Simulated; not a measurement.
## Effective band structure of HgCu2SnSe4

Aim: the bands of HgCu2SnSe4 unfolded onto the small cell's zone, to see what the superstructure does to them. Spin–orbit coupling is left out of the bands unless a step names it.

Program: an electronic-structure code. Level of theory: DFT, LDA, plane-wave PAW, default files, scalar-relativistic. Results are calculated unless marked as measured.

## (1) The structure

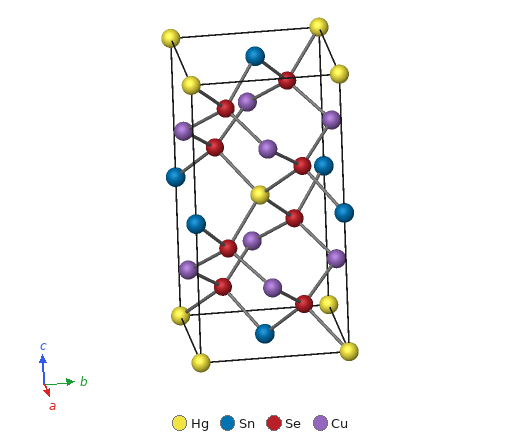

Start, viewed slightly off an axis; mercury yellow, tin blue, selenium red, copper purple. This picture shows the conventional cell, with its axes. Bonds to atoms that aren't drawn are left out. Some periodic images of atoms are drawn too.

## (2) Effective bands

The supercell folds the bands of 4 small cells together. Projecting each state on the small cell's wave vectors undoes that and gives the initial-state part of what angle-resolved photoemission maps, without matrix elements.

Contents of input.yaml:

```yaml
crystal:
  lattice:
    - [-2.9144, 2.9144, 5.70895]
    - [2.9144, -2.9144, 5.70895]
    - [2.9144, 2.9144, -5.70895]
  atoms:
    - { symbol: Hg, position: [0.0, 0.0, 0.0] }
    - { symbol: Sn, position: [0.5, 0.5, 0.0] }
    - { symbol: Se, position: [0.1209, 0.6027, 0.0] }
    - { symbol: Se, position: [0.8791, 0.8791, 0.4818] }
    - { symbol: Se, position: [0.6027, 0.1209, 0.0] }
    - { symbol: Se, position: [0.3973, 0.3973, 0.5182] }
    - { symbol: Cu, position: [0.25, 0.75, 0.5] }
    - { symbol: Cu, position: [0.75, 0.25, 0.5] }
kpoints:
  mp_grid: { grid: [6, 6, 6] }
  band_path:
    path:
      - [[0.0, 0.0, 0.0], [0.0, 0.0, 0.5], [0.25, 0.25, 0.25], [0.0, 0.5, 0.0], [0.0, 0.0, 0.0], [0.5, 0.5, -0.5], [0.315152, 0.684848, -0.315152]]
      - [[-0.315152, 0.315152, 0.315152], [0.0, 0.0, 0.0]]
      - [[0.0, 0.0, 0.5], [-0.130303, 0.130303, 0.5]]
      - [[0.5, 0.5, -0.130303], [0.5, 0.5, -0.5]]
    npoints: 5
scf:
  occupations: { method: fermi_dirac, width: 0.02 }
  n_extra_bands: 11
hamiltonian:
  xc: lda
  pseudopotentials: { kind: paw }
output:
  forces: true
  stress: true
  dos:
    projected: true
    de: 0.05
    e_range: [-30, 12]
    nscf_kmesh: { grid: [10, 10, 10] }
  fatbands: true
  eigenstates:
    kpoints:
      - [0.0, 0.0, 0.0]
      - [0.04195425, -0.04195425, 0.04195425]
      - [0.0839085, -0.0839085, 0.0839085]
      - [0.12586275, -0.12586275, 0.12586275]
      - [0.167817, -0.167817, 0.167817]
      - [0.20977125, -0.20977125, 0.20977125]
      # [... 46 more points ...]
      - [0.41954267, -0.41954267, -0.41264067]
      - [0.46149683, -0.46149683, -0.45459483]
    e_range: [-12.0, 8.0]
    unfold: { supercell_matrix: [[1, -2, 0], [1, 0, -2], [0, 1, 1]] }
  write_density: true
  write_potential: true
  elf: true
  volumetric_format: npy
```

On the command line:

```console
$ dft run input.yaml --threads 4 --pin off --max-ram 10240MiB --backend cpu --events-out ev --progress --plain --runs-dir out
```

Numbers of over 12 decimals in the logs are rounded to 6 here.

What it wrote:

```text
scf.n_extra_bands = 11 over 68 filled bands (N_el = 136.0): the run solves 79 bands
Engine: dft, x86_64-unknown-linux-gnu
Pseudopotentials: kind: paw
Pseudopotential: Hg, paw, valence charge 20, recommended cutoff 420 eV (normal), Hg.paw
Pseudopotential: Sn, paw, valence charge 14, recommended cutoff 420 eV (normal), Sn.paw
Pseudopotential: Se, paw, valence charge 16, recommended cutoff 420 eV (normal), Se.paw
Pseudopotential: Cu, paw, valence charge 19, recommended cutoff 420 eV (normal), Cu.paw
Functional definition: SPW92
  exchange = slater_x
  correlation = pw_c
Crystal: 8 atoms, lattice volume = 193.961 Å³
Basis set: ecut = 420 eV, 3787 PW (Γ)
Bands: 79, of which v1, the nominal top of the filled ones, is band 68 counted from 1 (67 counted from 0)
Symmetry: 8 space group operations
Space group: I-42m (ITA 121), of the structure as read, at distance tolerance 5.8e-5 Å
k-points: 30 of 216 (time reversal used)
Non-local potential: Hg, projectors of the file, l = 0: 3, l = 1: 2, l = 2: 2, l = 3: 1
Non-local potential: Sn, projectors of the file, l = 0: 2, l = 1: 2, l = 2: 2, l = 3: 2
Non-local potential: Se, projectors of the file, l = 0: 2, l = 1: 2, l = 2: 3, l = 3: 1
Non-local potential: Cu, projectors of the file, l = 0: 3, l = 1: 2, l = 2: 3, l = 3: 1
PAW form: soft (Blöchl's): semilocal exchange-correlation on the pseudo side does not see the compensation charge
PAW frozen core: Hg, regenerated for the run's functional, and the local potential with it (the file was generated under x = pbe(κ = 0.804, μ = 0.219515), c = pbe(β = 0.066725))
PAW frozen core: Sn, regenerated for the run's functional, and the local potential with it (the file was generated under x = pbe(κ = 0.804, μ = 0.219515), c = pbe(β = 0.066725))
PAW frozen core: Se, regenerated for the run's functional, and the local potential with it (the file was generated under x = pbe(κ = 0.804, μ = 0.219515), c = pbe(β = 0.066725))
PAW frozen core: Cu, regenerated for the run's functional, and the local potential with it (the file was generated under x = pbe(κ = 0.804, μ = 0.219515), c = pbe(β = 0.066725))
PAW one-centre angular grid: Hg, 590 points (default); XC on 64 Gauss nodes
PAW one-centre angular grid: Sn, 590 points (default); XC on 64 Gauss nodes
PAW one-centre angular grid: Se, 590 points (default); XC on 64 Gauss nodes
PAW one-centre angular grid: Cu, 590 points (default); XC on 64 Gauss nodes
Initial density: superposition of atomic densities (neutral atoms: chi_scale 0, normalization atom), corrected by the library's trained network
Initial wavefunctions: pseudopotential atomic-orbital guess
Functional: x = slater, c = lda
SCF iter   1: F=—  HF=-54048.251656 eV  |F-HF|=—  |Δ(HF+E_count)|=         —  Δρ=9.03e-3  dr2=7.71e-2  ethr=1.77e-3  ⟨swp⟩=6.0  Hψ=8417  notcnv=0  defer=5
preconditioner: auto → Kerker (q_TF=auto, 2.572 Å⁻¹)  [metal: Δε(μ)=0.011 eV  Ē_g=11.192 eV  σ=0.020 eV  W_gap=0.13  n_scr=60 (ndim 8)  ℏωp=22.6 eV  f_vac=0.145  D(μ)=0.60/eV (n_scr^D=0)]
SCF iter   2: F=—  HF=-54048.248322 eV  |F-HF|=—  |Δ(HF+E_count)|=   3.33e-3  Δρ=6.67e-3  dr2=6.40e-2  ethr=5.67e-5  ⟨swp⟩=2.4  Hψ=4939  notcnv=0  defer=153
preconditioner: auto → Resta (q_TF=auto, 2.572 Å⁻¹)  ε∞=5.0  [insulator: Δε(μ)=0.115 eV  Ē_g=11.262 eV  σ=0.020 eV  W_gap=0.66  n_scr=60 (ndim 8)  ℏωp=22.6 eV  f_vac=0.144  D(μ)=0.33/eV (n_scr^D=0)  ε∞_Penn≈5.0]
SCF iter   3: F=—  HF=-54048.234390 eV  |F-HF|=—  |Δ(HF+E_count)|=   1.39e-2  Δρ=2.99e-3  dr2=8.71e-3  ethr=4.70e-5  ⟨swp⟩=2.0  Hψ=4345  notcnv=0  defer=153
SCF iter   4: F=—  HF=-54048.232484 eV  |F-HF|=—  |Δ(HF+E_count)|=   1.91e-3  Δρ=7.45e-4  dr2=7.52e-4  ethr=6.41e-6  ⟨swp⟩=2.0  Hψ=2656  notcnv=0  defer=153
SCF iter   5: F=—  HF=-54048.232394 eV  |F-HF|=—  |Δ(HF+E_count)|=   9.04e-5  Δρ=1.49e-4  dr2=4.43e-5  ethr=5.53e-7  ⟨swp⟩=2.0  Hψ=3004  notcnv=0  defer=153
SCF iter   6: F=—  HF=-54048.232440 eV  |F-HF|=—  |Δ(HF+E_count)|=   4.59e-5  Δρ=7.33e-5  dr2=9.95e-6  ethr=3.26e-8  ⟨swp⟩=2.4  Hψ=3913  notcnv=0  defer=153
SCF iter   7: F=—  HF=-54048.232440 eV  |F-HF|=—  |Δ(HF+E_count)|=   4.39e-7  Δρ=1.31e-5  dr2=4.51e-7  ethr=7.31e-9  ⟨swp⟩=2.0  Hψ=3298  notcnv=0  defer=153
SCF iter   8: F=—  HF=-54048.232440 eV  |F-HF|=—  |Δ(HF+E_count)|=   1.90e-7  Δρ=1.52e-5  dr2=3.71e-7  ethr=7.35e-11  ⟨swp⟩=13.5  Hψ=17693  notcnv=0
SCF iter   9: F=-54048.232440 eV  HF=-54048.232440 eV  |F-HF|=5.26e-9  |Δ(HF+E_count)|=   3.57e-8  Δρ=2.81e-6  dr2=1.24e-8  ethr=7.35e-11  ⟨swp⟩=6.9  Hψ=14452  notcnv=0
SCF 1 converged in 9 iterations: F = -54048.232440 eV  dr2 = 1.24e-8
  greatest PAW one-centre occupation: 1.000 electrons in one spin orbital (limit 2), on the Cu atom at site 7 (counted from 0), in its partial waves of l = 0
NSCF: frozen V_eff on 49 k-points
NSCF: frozen V_eff on 102 k-points
[...]
SCF converged after 9 iterations
Free energy (F): -54048.232440 eV
Harris-Foulkes:  -54048.232440 eV  (|F-HF|=5.26e-9)
Internal energy: -54048.231897 eV  (E = F + TS)
E sigma→0 (E₀):  -54048.232169 eV
Entropy (-TS):   -0.000543 eV (-0.068 meV/atom)
Fermi energy:    8.830402 eV
--- Per-component energies (eV) ---
  E_band       = -3136.470515
  E_kinetic    = 1869.832963
  E_local      = -25446.829935  (includes V_loc(G=0)·N_el)
  E_nonlocal   = -1496.031465
  E_hartree    = 11901.139362
  E_xc         = -1186.730601
  E_vxc        = -981.023358  (∫ρ·V_xc dr)
  E_paw        = -24162.472599  (= ΣΔE_a)
  E_vpaw       = -884.683105  (= ΣTr[D̂ρ^β])
  E_aug_tail   = -0.001085  (compensation charges beyond the density's cutoff)
  E_ewald      = -15537.908297
  E_core_change = 10.769760  (= ΣΔE_core)
  E_smearing   = -0.000543  (= −TS)
  E_closure    = -0.000000  (closes the sum)
  Σ components = -54048.232440   (vs F -54048.232440, Δ=0.00e0)
--- Forces (eV/Å), atoms counted from 1 ---
  atom   1  Hg    -0.00000000     0.00000000    -0.00000000
  atom   2  Sn    -0.00000000     0.00000000    -0.00000000
  atom   3  Se     0.24506810    -0.24506810    -0.58644687
  atom   4  Se     0.24506810     0.24506810     0.58644687
  atom   5  Se    -0.24506810     0.24506810    -0.58644687
  atom   6  Se    -0.24506810    -0.24506810     0.58644687
  atom   7  Cu    -0.00000000     0.00000000     0.00000000
  atom   8  Cu    -0.00000000     0.00000000     0.00000000
  max |Σ_I F_I| component: 9.71e-17 eV/Å
--- Stress (GPa, compression-positive) ---
       -2.104003      -0.000000      -0.000000
        0.000000      -2.104003       0.000000
       -0.000000       0.000000      -1.471887
  P = ⅓ Tr σ = -1.8933 GPa (-18.933 kbar)
--- Band table (eV; the first three rows and the last of 30) ---
  k-point 0: bands = [... 64 lower, 7.1993, 8.1988, 8.8186, 8.8186, 8.8225, 10.7032, 11.2964, 11.7713, ... 7 higher]
  k-point 1: bands = [... 64 lower, 7.5411, 7.6178, 8.4081, 8.7367, 9.4781, 10.9232, 11.2551, 12.1470, ... 7 higher]
  k-point 2: bands = [... 64 lower, 7.6656, 7.6756, 8.1438, 8.4924, 9.7768, 10.2998, 11.5471, 12.0047, ... 7 higher]
  k-point 29: bands = [... 64 lower, 7.1384, 7.4570, 8.0741, 8.0741, 10.0989, 10.6328, 10.6954, 10.6954, ... 7 higher]
```

The job ended after 58 s (4 threads of Intel Xeon Platinum 8488C (Sapphire Rapids), shared host; peak memory 1.5 GiB; 3.8 min of CPU time).

The column dr2 measures how far the density is from self-consistency, as an energy; F and HF (Harris–Foulkes) agree once it is small.

This step gave:

| Item | Value |
| --- | --- |
| free energy | -54048.2324 eV |
| energy at zero smearing | -54048.2322 eV |
| smearing term TS | 5.43e-4 eV |
| Fermi energy | 8.830 eV |
| symmetry operations | 8 |
| pressure | -1.893 GPa |
| zero of energy | Fermi level |
| share of occupied states in no projected shell | 0.0088 of the occupied states in the window |
| DOS at the Fermi level | 0.0827 states/eV/cell |

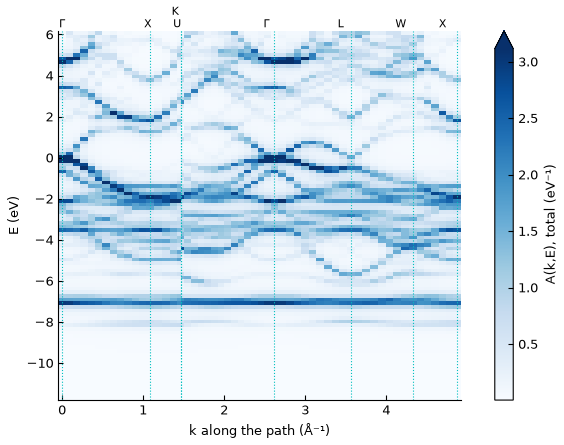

A(k,E), total over k along the path and E. Zero: Fermi level.

Electronic bands along the path, in eV, zero at the Fermi level; # counts the bands kept:

```
     point    #24    #25    #26    #27    #28   #29   #30   #31
         Γ  -1.65  -0.65  -0.03  -0.03  -0.02  1.86  2.45  2.93
         X  -1.24  -0.64  -0.51  -0.42   0.03  1.57  2.00  3.77
         P  -0.93  -0.93  -0.64  -0.51   0.82  0.92  2.86  2.86
         N  -1.41  -1.28  -0.89  -0.78   1.38  2.15  2.94  2.96
         Γ  -1.65  -0.65  -0.03  -0.03  -0.02  1.86  2.45  2.93
         M  -1.71  -1.39  -0.77  -0.77   1.25  1.79  1.85  1.85
         S  -1.44  -1.34  -0.96  -0.62   1.41  2.07  2.13  2.80
jump to S0  -1.44  -1.34  -0.96  -0.62   1.41  2.07  2.13  2.80
         Γ  -1.65  -0.65  -0.03  -0.03  -0.02  1.86  2.45  2.93
 jump to X  -1.24  -0.64  -0.51  -0.42   0.03  1.57  2.00  3.77
         R  -1.26  -0.92  -0.81  -0.57   0.54  1.86  2.20  3.52
 jump to G  -1.26  -0.92  -0.81  -0.57   0.54  1.86  2.20  3.52
         M  -1.71  -1.39  -0.77  -0.77   1.25  1.79  1.85  1.85
```

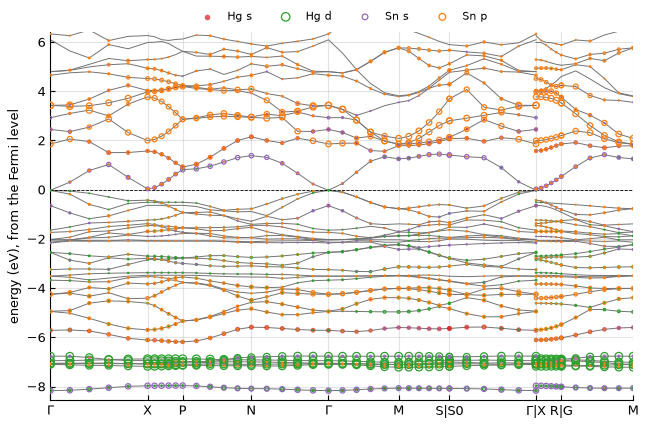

Electronic bands along the path; dots are coloured as in the legend, and their area grows with the weight.

Peaks of A(k,E) at the labelled points: for each region the eleven nearest the zero at most, each over 6 % of that point's highest, and the highest may be left out; weight and spread sum the levels within three half widths or 0.3 eV, so near peaks share levels. Peaks of the spectral function, the first 40 of 66 rows:

```
point  weight on  E (eV)  A (1/eV)  weight near the peak  rms spread of levels (eV)
    Γ      total   -4.96     0.448                 0.127                      0.001
    Γ      total   -3.52       2.5                 1.172                      0.134
    Γ      total   -3.26      1.75                  1.14                      0.129
    Γ      total   -2.54     1.807                 0.488                          0
    Γ      total   -2.16     3.252                 1.009                      0.021
    Γ      total   -0.66     2.725                 0.795                          0
    Γ      total   -0.04     7.332                 2.298                      0.002
    Γ      total    2.92     0.607                 0.149                          0
    Γ      total    3.42     2.578                 0.791                          0
    Γ      total    4.68     3.246                 1.516                      0.072
    Γ      total    4.78     3.339                 1.516                      0.072
    X      total   -4.02     1.761                 0.489                          0
    X      total    -3.5     2.869                 0.853                      0.007
    X      total   -3.14     1.007                 0.221                          0
    X      total   -2.42     1.881                 0.814                        0.1
    X      total   -2.22       2.1                 1.313                      0.164
    X      total   -1.88     3.345                 1.421                      0.097
    X      total    -1.4     1.796                 0.494                          0
    X      total   -0.78     0.293                 0.059                          0
    X      total    1.24     1.479                 0.437                          0
    X      total    1.84      2.99                 0.976                      0.053
    X      total     3.8     1.562                 0.498                      0.034
    U      total   -3.52     1.469                 0.489                      0.048
    U      total   -3.14       0.9                 0.296                      0.097
    U      total   -2.96     0.641                 0.296                      0.097
    U      total   -2.56      0.84                 0.179                          0
    U      total   -2.08     3.281                 1.455                      0.116
    U      total   -1.84     2.339                 1.906                      0.175
    U      total    -1.7     2.188                 0.958                      0.114
    U      total   -1.34     1.771                 0.495                      0.023
    U      total   -0.82     0.244                 0.038                          0
    U      total    1.74     1.776                 0.548                          0
    U      total    2.92     1.347                 0.592                      0.096
    K      total   -3.64     1.643                 0.971                      0.186
    K      total   -3.26     1.485                 0.524                      0.078
    K      total   -2.74     1.832                 0.638                      0.067
    K      total    -1.9     2.925                 1.059                      0.059
    K      total   -1.52     1.447                 0.426                      0.042
    K      total   -0.82     0.785                 0.275                      0.085
    K      total   -0.22     0.691                 0.199                          0
```

The DOS has structure finer than the step of the table below, so its rows give means over 2 eV, whole bins alone (the curve runs from -23.6 to 5.38 eV). Peaks (eV: height): total -22.1: 60, -7.1: 34.5, -3.5: 19.9, -2.1: 23.4; Cu 3d -3.5: 7.78, -3.1: 5.46, -2.1: 21.9; Se 4p -4.0: 6.97, -3.5: 11.5, -3.1: 6.80, -2.7: 5.17; Hg 5d -7.1: 29.7, -6.9: 23.3; Sn 5p -13.3: 1.29, -4.0: 1.34, 2.9: 2.79, 4.2: 1.08.

* holds the states left over by the projection beside any projected weight of its own, shared among the starred shells. Table of DOS by E, zero at the Fermi level; means over each step; 7 of 12 lines; values in states/eV/cell:

| E (eV) | total | Cu 3d | Se 4p | Hg 5d | Sn 5p | Sn 5s | Hg 6s |
| --- | --- | --- | --- | --- | --- | --- | --- |
| -22 | 5.00 | 6.0e-5 | 0.0138 | 0 | 2.4e-4 | 5.9e-6 | 7.5e-5 |
| -20 | 0 | 0 | 0 | 0 | 0 | 0 | 0 |
| -18 | 0 | 0 | 0 | 0 | 0 | 0 | 0 |
| -16 | 0 | 0 | 0 | 0 | 0 | 0 | 0 |
| -14 | 4.00 | 0.0423 | 0.0270 | 0.0502 | 0.216 | 0.138 | 0.0600 |
| -12 | 0 | 0 | 0 | 0 | 0 | 0 | 0 |
| -10 | 0 | 0 | 0 | 0 | 0 | 0 | 0 |
| -8 | 3.78 | 0.0184 | 0.601 | 2.59 | 0.0252 | 0.404 | 0.0110 |
| -6 | 3.93 | 0.0654 | 1.14 | 1.97 | 0.125 | 0.0675 | 0.342 |
| -4 | 7.34 | 1.85 | 4.37 | 0.196 | 0.457 | 0.0134 | 0.0469 |
| -2 | 9.76 | 6.86 | 2.18 | 0.144 | 0.147 | 0.0503 | 0.0537 |
| 0 | 2.66 | 1.01 | 1.26 | 0.0265 | 0.0498 | 0.0988 | 0.0532 |
| 2 | 3.13 | 0.0791 | 0.968 | 0.00631 | 0.780 | 0.185 | 0.343 |
| 4 | 4.01 | 0.0311 | 0.682 | 0.00575 | 0.738 | 0.0166 | 0.0546 |

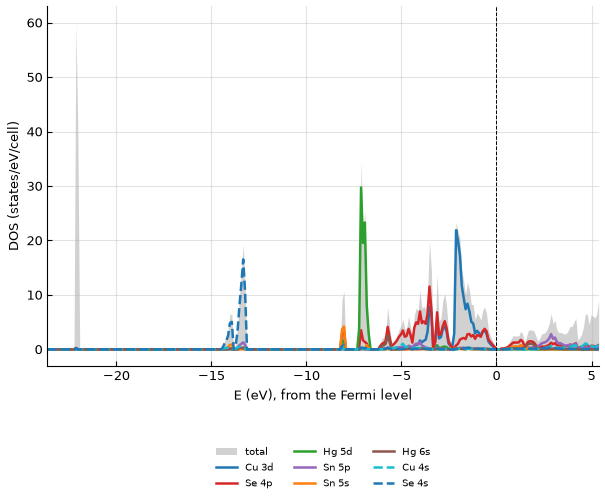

DOS, plotted against E.

This run's widths, added to any smearing of the DOS itself: Gaussian 0.35 eV, Lorentzian 0.1 eV plus 0.03 an eV of depth. Table of intensity by binding energy, zero at the Fermi level; values in % of the maximum within 13 eV:

| binding energy (eV) | 21.2 eV | 150 eV | 600 eV | 1486.7 eV | 5414.7 eV |
| --- | --- | --- | --- | --- | --- |
| 0 | 5.86 | 3.29 | 4.01 | 2.28 | 1.09 |
| 2 | 59.3 | 98.4 | 98.2 | 37.1 | 8.84 |
| 4 | 58.0 | 14.0 | 23.0 | 18.6 | 12.0 |
| 6 | 16.9 | 1.76 | 6.03 | 8.81 | 8.60 |
| 8 | 16.6 | 1.77 | 7.80 | 13.0 | 13.9 |
| 10 | 0.795 | 0.172 | 0.628 | 0.906 | 0.898 |
| 12 | - | 0.293 | 1.03 | 1.37 | 1.66 |
| 14 | - | 2.33 | 7.76 | 10.8 | 14.9 |
| 16 | - | 0.131 | 0.770 | 0.845 | 0.746 |
| 18 | - | 0.0860 | 1.09 | 1.01 | 0.508 |
| 20 | - | 0.182 | 3.72 | 3.30 | 1.26 |
| 22 | - | 4.01 | 94.6 | 83.0 | 29.9 |

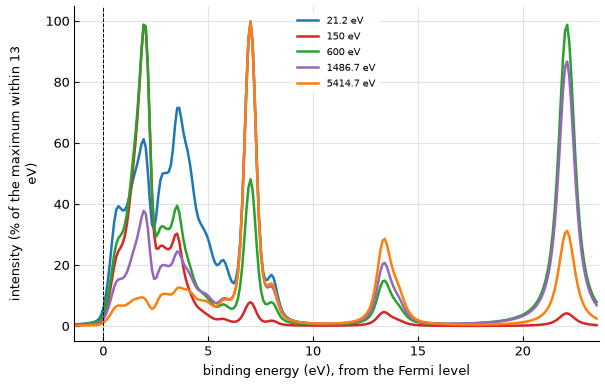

Intensity, plotted against binding energy.

Maxima picked by a test of local sharpness, so broad peaks and shoulders can be missing; peaks within 0.45 eV of a curve's cut are left out. Valence peaks, by row:

| photon energy (eV) | binding energy (eV) | height (% of the maximum within 13 eV) | main shell | its share (%) |
| --- | --- | --- | --- | --- |
| 21.2 | 8 | 16.8 | Se 4p | 54.73 |
| 21.2 | 7 | 100 | Hg 5d | 88.52 |
| 21.2 | 5.7 | 21.75 | Se 4p | 80.23 |
| 21.2 | 3.6 | 72.19 | Se 4p | 80.26 |
| 21.2 | 1.9 | 61.28 | Cu 3d | 69.87 |
| 21.2 | 0.7 | 39.32 | Se 4p | 71.01 |
| 150 | 22.1 | 4.205 | Sn 4d | 99.01 |
| 150 | 13.4 | 4.613 | Se 4s | 82.54 |
| 150 | 7 | 7.861 | Hg 5d | 85.1 |
| 150 | 3.5 | 30.58 | Cu 3d | 92.34 |
| 150 | 2.8 | 26.49 | Cu 3d | 93.75 |
| 150 | 1.95 | 100 | Cu 3d | 99.14 |
| 600 | 22.1 | 99.24 | Sn 4d | 99.87 |
| 600 | 13.4 | 15.02 | Se 4s | 85.6 |
| 600 | 8 | 7.871 | Hg 5d | 47.2 |
| 600 | 7 | 48.25 | Hg 5d | 92.63 |
| 600 | 5.7 | 7.131 | Se 4p | 48.1 |
| 600 | 3.5 | 39.57 | Cu 3d | 68.84 |
| 600 | 2.8 | 32.85 | Cu 3d | 72.96 |
| 600 | 1.95 | 100 | Cu 3d | 95.65 |
| 1487 | 22.1 | 87.14 | Sn 4d | 99.8 |
| 1487 | 13.4 | 20.89 | Se 4s | 88 |
| 1487 | 8 | 13.1 | Hg 5d | 60.94 |
| 1487 | 7 | 100 | Hg 5d | 96.08 |
| 1487 | 5.8 | 9.183 | Se 4p | 40.8 |
| 1487 | 3.55 | 24.61 | Se 4p | 53.24 |
| 1487 | 1.95 | 38.03 | Cu 3d | 84.94 |
| 5415 | 22.1 | 31.35 | Sn 4d | 99.38 |
| 5415 | 13.4 | 28.78 | Se 4s | 91.78 |
| 5415 | 8 | 14.05 | Hg 5d | 57.1 |
| 5415 | 7 | 100 | Hg 5d | 96.52 |
| 5415 | 3.6 | 12.69 | Se 4p | 69.44 |
| 5415 | 1.85 | 9.461 | Cu 3d | 41.26 |

The intensity has structure finer than the step of the table below, so its rows give means over 2.5 eV, whole bins alone (the curve runs from -23.6 to 1.38 eV). Peaks (eV: height): Se K-beta valence -3.62: 100.0; Se K-beta valence, E along x -3.73: 102; Se K-beta valence, E along y -3.73: 102; Se K-beta valence, E along z -3.62: 96.7; Se L3-N1 -13.53: 99.8.

Shapes are the site's partial DOS without matrix elements, which overweights lines from ligand s bands. Table of intensity by emission energy less the core level's binding energy, zero at the Fermi level; means over each step; values in % of the unpolarised maximum:

| emission energy less the core level's binding energy (eV) | Se K-beta valence | Se K-beta valence, E along x | Se K-beta valence, E along y | Se K-beta valence, E along z | Se L3-N1 | Cu L-alpha |
| --- | --- | --- | --- | --- | --- | --- |
| -20.0 | 1.17 | 1.17 | 1.17 | 1.17 | 1.68 | 0.0902 |
| -17.5 | 1.59 | 1.59 | 1.59 | 1.59 | 4.57 | 0.129 |
| -15.0 | 2.61 | 2.58 | 2.58 | 2.67 | 38.3 | 0.315 |
| -12.5 | 4.39 | 4.37 | 4.37 | 4.44 | 54.2 | 0.526 |
| -10.0 | 10.2 | 10.3 | 10.3 | 10.1 | 6.51 | 0.519 |
| -7.5 | 30.6 | 30.1 | 30.1 | 31.4 | 5.11 | 1.46 |
| -5.0 | 75.6 | 76.4 | 76.4 | 74.0 | 3.67 | 10.9 |
| -2.5 | 83.6 | 84.6 | 84.6 | 81.5 | 3.96 | 67.4 |
| 0.0 | 39.6 | 40.8 | 40.8 | 37.1 | 2.11 | 22.9 |

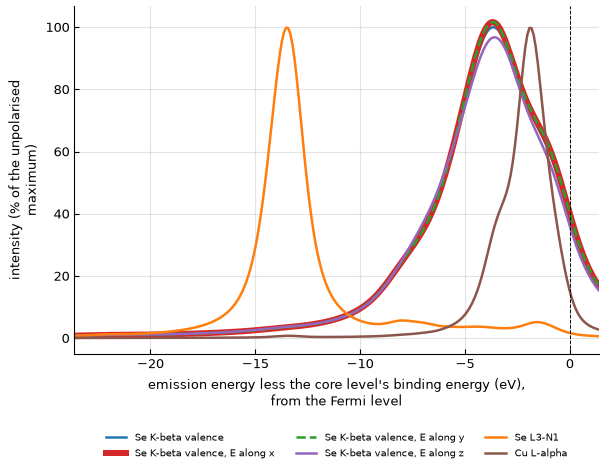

Intensity against emission energy less the core level's binding energy.

Sums over each group's atoms; left-over states aren't shared out by site. Site centres, by row:

| group | element | shell | occupied states | centre of occupied part (eV) | centre up to the window's top (eV) |
| --- | --- | --- | --- | --- | --- |
| Hg1 | Hg | 6s | 1.049 | -6.082 | -2.389 |
| Hg1 | Hg | 5d | 9.951 | -6.811 | -6.782 |
| Sn2 | Sn | 5s | 1.363 | -8.501 | -5.508 |
| Sn2 | Sn | 5p | 2.008 | -5.943 | -0.3234 |
| Sn2 | Sn | 4d | 9.993 | -22.03 | -22.02 |
| Se3 | Se | 4s | 7.331 | -12.64 | -11.56 |
| Se3 | Se | 4p | 18.71 | -3.626 | -2.504 |
| Cu7 | Cu | 4s | 1.28 | -6.895 | -0.8046 |
| Cu7 | Cu | 3d | 19.63 | -2.185 | -2.12 |

(Continued in part 2 of 2.)

[Logs are printed without paths, hosts, clocks, repeated set-up lines and the standing remarks that a program may print on its own settings, such as how far it seeks lower states.]

[Hosts, paths, dates, database ids (printed as entryN), source tags and the programs' standing remarks are cut or masked in the printed files.]

[Maps of the electrostatic potential energy from the program leave out the sawtooth potential of an applied field or a dipole correction, so their vacuum need not be flat; work functions include it.]
